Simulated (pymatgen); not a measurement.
# Site occupancy in a powder pattern: Te for S in TaS₂

TaS₂ in the trigonal space group R3̄m, with a = 3.382 Å and c = 37.907 Å (computed by DFT). Kinematic patterns for neutrons of 1.594 Å, with 40 % of the S atoms replaced at random by Te. Each pattern is scaled to its strongest line.

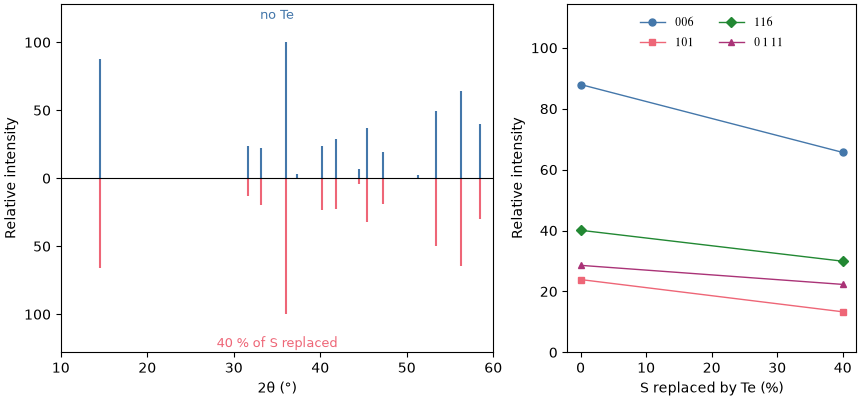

(006) at 14.49° changes most, from 88 % of the strongest line to 66 %. The cell was kept fixed, so the lines stay where they are; in a real solid solution the lattice constants would change too and shift them. This is not the usual form of TaS₂, which has the space group P6₃/mmc.

Measured cost of the runs behind these results (pymatgen, neutron powder pattern, TaS2): 2 runs, 1.2 s each, on 1 thread of Arm Neoverse V2, shared host.
